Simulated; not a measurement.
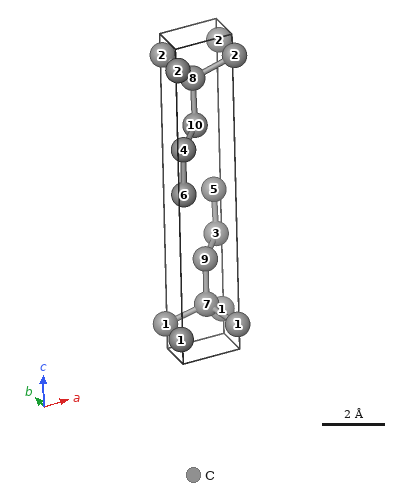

The input geometry (ball-and-stick view of the cell of the calculation, set on other vectors, seen slightly off an axis; atoms are numbered from 1 in the order of the input). An atom can appear more than once, as a periodic image.

**C: single-point calculation**

- system: C (10 atoms in the cell)
- method: DFT LDA, scalar-relativistic, plane waves, PAW, no spin polarisation

The structure derives from an entry of the Crystallography Open Database. It belongs to a series of runs on one base structure; here: all atoms moved at random, sigma 0.05 A a component. Figures and captions count atoms from 1; the log counts them from 0 in places.

### Input
```yaml
crystal:
  lattice:
    - [1.2456453765, 0.7191736934, 10.2538776067]
    - [-1.2456453765, 0.7191736934, 10.2538776067]
    - [0.0, -1.4383473869, 10.2538776067]
  atoms:
    - { symbol: C, position: [0.017692449, 0.0333457031, 0.0301309232] }
    - { symbol: C, position: [0.9879188433, 0.9587482914, 0.982992344] }
    - { symbol: C, position: [0.1045571013, 0.1219301142, 0.1014242194] }
    - { symbol: C, position: [0.8777877564, 0.8777058241, 0.9149945698] }
    - { symbol: C, position: [0.1500296655, 0.1603596379, 0.1626073612] }
    - { symbol: C, position: [0.8241128119, 0.8690763809, 0.8302561663] }
    - { symbol: C, position: [0.3754684405, 0.3910653372, 0.3630993852] }
    - { symbol: C, position: [0.6637556614, 0.6019729536, 0.603867008] }
    - { symbol: C, position: [0.432546369, 0.4118677715, 0.4330930945] }
    - { symbol: C, position: [0.5661309019, 0.573927986, 0.5775349284] }
basis:
  ecutwfc: 420
kpoints:
  mp_grid: { grid: [12, 12, 12] }
hamiltonian:
  xc: lda
scf:
  occupations: { method: gaussian, width: 0.05 }
output:
  forces: true
  stress: true
  eigenvalues: true
```

Machine: 2 threads of Arm Neoverse V2, 24 GiB of memory available, shared host.

Command:
```bash
dft run input.yaml --threads 2 --pin off --max-ram 5120MiB --backend cpu --events-out ev --progress --plain --runs-dir out
```

### Output
```
basis.fft_grid_basis auto: the FFT boxes are laid along the combinations [[1, 0, -1], [0, 1, -1], [0, 0, 1]] of the cell's own vectors, 2.491, 2.491 and 10.354 Å long. The dense box has 18×18×72 points. Along the cell's own vectors, as sized, it would have 72×72×72, 16.00 times as many. basis.fft_grid_basis: typed keeps the cell's own vectors: state it where this run's energies or levels are differenced outside the engine with another run's, or held beside a run that keeps those vectors.
Engine: dft, aarch64-unknown-linux-gnu
Pseudopotentials: kind: paw
Pseudopotential: C, paw, valence charge 4, recommended cutoff 420 eV (normal), C.paw
Functional definition: SPW92
  exchange = slater_x
  correlation = pw_c
Crystal: 10 atoms, lattice volume = 55.115 Å³
Basis set: ecut = 420 eV, 1031 PW (Γ), FFT grids on a1−a3, a2−a3, a3
Bands: 30, of which v1, the nominal top of the filled ones, is band 20 counted from 1 (19 counted from 0)
Symmetry: 1 space group operations
Space group: P1 (ITA 1), of the structure as read, at distance tolerance 3.8e-5 Å
k-points: 868 of 1728 (time reversal used)
Non-local potential: C, projectors of the file, l = 0: 2, l = 1: 2, l = 2: 1
PAW form: soft (Blöchl's): semilocal exchange-correlation on the pseudo side does not see the compensation charge
PAW frozen core: C, regenerated for the run's functional, and the local potential with it (the file was generated under x = pbe(κ = 0.804, μ = 0.2195149727645171), c = pbe(β = 0.06672455060314922))
PAW one-centre angular grid: C, 110 points (default); XC on 64 Gauss nodes
Initial density: superposition of atomic densities (neutral atoms: chi_scale 0, normalization atom), corrected by the library's trained network
Initial wavefunctions: pseudopotential atomic-orbital guess
Functional: x = slater, c = lda
SCF iter   1: F=—  HF=-2429.277247 eV  |F-HF|=—  |Δ(HF+E_count)|=         —  Δρ=8.38e-3  dr2=1.88e-2  ethr=1.77e-3  ⟨swp⟩=6.1  Hψ=125766  notcnv=0  defer=349
preconditioner: auto → none  [insulator: Δε(μ)=3.572 eV  Ē_g=17.142 eV  σ=0.050 eV  W_gap=1.00  n_scr=8 (ndim 8)  ℏωp=31.6 eV  f_vac=0.000  D(μ)=0.00/eV (n_scr^D=0)  ε∞_Penn≈4.4]
SCF iter   2: F=—  HF=-2429.271742 eV  |F-HF|=—  |Δ(HF+E_count)|=   5.50e-3  Δρ=3.90e-3  dr2=3.32e-3  ethr=4.70e-5  ⟨swp⟩=1.7  Hψ=43992  notcnv=0  defer=1439
SCF iter   3: F=—  HF=-2429.270732 eV  |F-HF|=—  |Δ(HF+E_count)|=   1.01e-3  Δρ=5.79e-4  dr2=2.68e-4  ethr=8.29e-6  ⟨swp⟩=2.1  Hψ=39308  notcnv=0  defer=677
automatic band count: iteration 3 solves 29 bands in place of 30: the levels show a gap, and the empty bands left out lie too high to hold charge; the band table lists the bands solved (type scf.n_extra_bands for more)
SCF iter   4: F=—  HF=-2429.270651 eV  |F-HF|=—  |Δ(HF+E_count)|=   8.09e-5  Δρ=9.65e-5  dr2=1.82e-6  ethr=6.70e-7  ⟨swp⟩=2.0  Hψ=33486  notcnv=0  defer=677
SCF iter   5: F=—  HF=-2429.270651 eV  |F-HF|=—  |Δ(HF+E_count)|=   1.10e-7  Δρ=1.55e-5  dr2=4.43e-8  ethr=4.55e-9  ⟨swp⟩=2.2  Hψ=39778  notcnv=0  defer=677
SCF iter   6: F=-2429.270651 eV  HF=-2429.270651 eV  |F-HF|=9.26e-10  |Δ(HF+E_count)|=   2.36e-9  Δρ=3.39e-6  dr2=2.59e-9  ethr=1.11e-10  ⟨swp⟩=6.3  Hψ=99154  notcnv=0
SCF 1 converged in 6 iterations: F = -2429.270651 eV  dr2 = 2.59e-9
  greatest PAW one-centre occupation: 0.646 electrons in one spin orbital (limit 2), on the C atom at site 2 (counted from 0), in its partial waves of l = 0
SCF converged after 6 iterations
Free energy (F): -2429.270651 eV
Harris-Foulkes:  -2429.270651 eV  (|F-HF|=9.26e-10)
Internal energy: -2429.270651 eV  (E = F + TS)
E sigma→0 (E₀):  -2429.270651 eV
Fermi energy:    16.270005 eV
--- Per-component energies (eV) ---
  E_band       = 179.712685
  E_kinetic    = 932.535273
  E_local      = -621.924016  (includes V_loc(G=0)·N_el)
  E_nonlocal   = 279.224977
  E_hartree    = 135.697788
  E_xc         = -486.055517
  E_vxc        = -605.154562  (∫ρ·V_xc dr)
  E_paw        = -918.509270  (= ΣΔE_a)
  E_vpaw       = -76.364742  (= ΣTr[D̂ρ^β])
  E_aug_tail   = 0.000099  (compensation charges beyond the density's cutoff)
  E_ewald      = -1750.868310
  E_core_change = 0.628325  (= ΣΔE_core)
  E_smearing   = -0.000000  (= −TS)
  E_closure    = 0.000000  (closes the sum)
  Σ components = -2429.270651   (vs F -2429.270651, Δ=0.00e0)
--- Forces (eV/Å), atoms counted from 1 ---
  atom   1  C      0.38089863     1.08276467    -1.79859972
  atom   2  C      0.49073020     1.52141760    -2.59968555
  atom   3  C      1.40020523    -1.19750777    -0.49510815
  atom   4  C     -0.64102562     2.08574636    -0.49276105
  atom   5  C     -1.23721923     1.22727997     0.78376018
  atom   6  C      1.65108467    -1.52393177    -0.40145076
  atom   7  C      0.26151387    -1.44415904    -0.33889103
  atom   8  C     -1.47397061    -1.79627388     3.06002782
  atom   9  C     -1.59062002     1.22304873     0.51361158
  atom  10  C      0.75840177    -1.17838448     1.76909079
  max |Σ_I F_I| component: 5.90e-6 eV/Å
--- Stress (GPa, compression-positive) ---
        0.492745       0.657037       0.970879
        0.657037       2.482652      -0.909551
        0.970879      -0.909551       1.945694
  P = ⅓ Tr σ = 1.6404 GPa (16.404 kbar)
--- Band table (eV; the first three rows and the last of 868) ---
  k-point 0: bands = ["-8.2570", "-7.2373", "-6.7975", "-3.8349", "-3.7607", "1.7025", "2.0566", "8.2909", "8.6521", "10.2082", "10.6761", "10.8947", "11.2794", "11.9732", "12.1802", "12.5148", "12.9915", "13.2509", "13.8456", "14.4934", "18.4698", "18.9874", "19.4318", "20.0146", "20.3199", "20.8846", "21.0335", "21.2933", "21.6642"]
  k-point 1: bands = ["-8.0820", "-7.0716", "-6.6156", "-3.7494", "-3.5159", "1.7860", "2.2686", "8.2336", "8.7763", "9.4854", "9.9468", "10.4440", "10.7998", "11.1793", "11.6019", "12.0463", "12.6095", "12.9374", "13.2763", "14.1285", "18.8106", "19.2045", "19.7111", "20.2581", "20.4435", "21.0045", "21.3566", "21.7463", "22.0065"]
  k-point 2: bands = ["-7.5588", "-6.5744", "-6.0739", "-3.3610", "-2.9184", "2.0925", "2.8210", "7.4760", "7.9641", "8.3311", "8.9332", "9.3108", "9.5364", "9.9018", "10.1461", "11.0589", "11.3473", "12.0396", "12.4736", "13.3001", "18.9348", "19.5396", "19.9760", "20.3440", "20.8763", "21.4512", "22.1402", "22.4847", "22.7846"]
  k-point 867: bands = ["-8.1445", "-7.6983", "-5.7836", "-5.4892", "-2.1775", "-0.2087", "4.9043", "5.2156", "10.1777", "10.6734", "11.0268", "11.2414", "11.5573", "11.6128", "11.8169", "12.1315", "12.7176", "13.3326", "13.7922", "14.1972", "18.8226", "19.1132", "19.5091", "20.0296", "20.2052", "20.5398", "20.8576", "21.2007", "21.9470"]
```

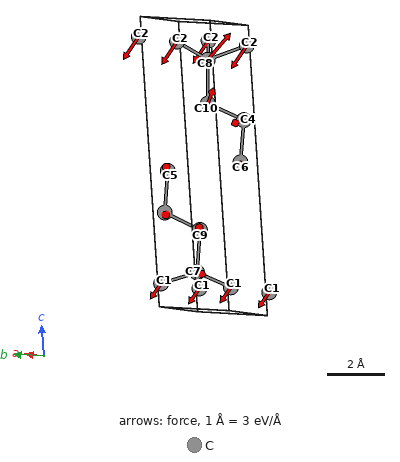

Forces on the atoms as red arrows (ball-and-stick view of the cell of the calculation, set on other vectors, seen at an oblique angle; atoms are numbered from 1 in the order of the input). The largest act on C8 (3.84 eV/Å); C2 (3.05 eV/Å); C6 (2.28 eV/Å); C10 (2.26 eV/Å), among others. The geometry is not a stationary point of this energy.

### Key numbers

| quantity | value |
| --- | --- |
| outcome | converged |
| space group (tolerance 0.01 Å) | P1 (1) |
| electrons treated | 40 |
| free energy | −2429.2707 eV |
| Fermi energy | 16.270 eV |
| gap on the k-point mesh | 3.55 eV |
| pressure | 1.64 GPa |
| largest force (length of the vector) | 3.842 eV/Å |
| wall time | 59 s (CPU time 2 min) |
| peak memory | 1.3 GiB |
